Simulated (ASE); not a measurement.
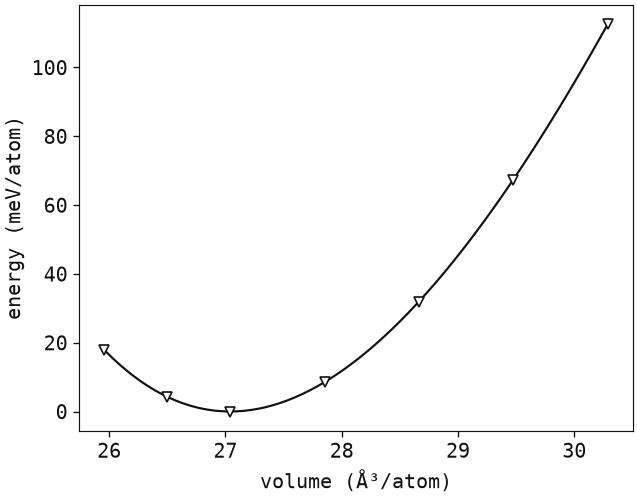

The picture above shows the energy against volume.

How it was computed, with ASE ASE 3.29.0: interatomic potential or force field; energies at scaled volumes of the given cell, shape and fractions fixed unless a setting frees them, counted from the fit's minimum, third-order Birch-Murnaghan fit.

### For which of these solids was it computed?
A. Lu, P6_3/mmc (No. 194)
B. Pr, Im-3m (No. 229)
C. Na, I4/mmm (No. 139)

A, Lu: energy from 0 meV/atom to 113 meV/atom, V0 27.04 Å³/atom, B0 120 GPa. The others give: Pr, energy from 0.05 meV/atom to 22.16 meV/atom, V0 37.81 Å³/atom, B0 22 GPa; Na, energy from 0.00 meV/atom to 5.81 meV/atom, V0 37.63 Å³/atom, B0 11.5 GPa.

For Lu, limits of the calculation: pair parameters drawn not fitted; shape and atomic fractions are frozen while scaling, which makes layered, chain and framework solids too stiff.

For Na, limits of the calculation: pair parameters drawn not fitted; shape and atomic fractions are frozen while scaling, which makes layered, chain and framework solids too stiff.

For Pr, limits of the calculation: pair parameters drawn not fitted.

Timing: 3 timed runs behind this needed 0.67 to 0.95 s of wall time each, on one thread of Arm Neoverse V1 or Arm Neoverse V2. The hosts were shared with other jobs, which can slow a run.
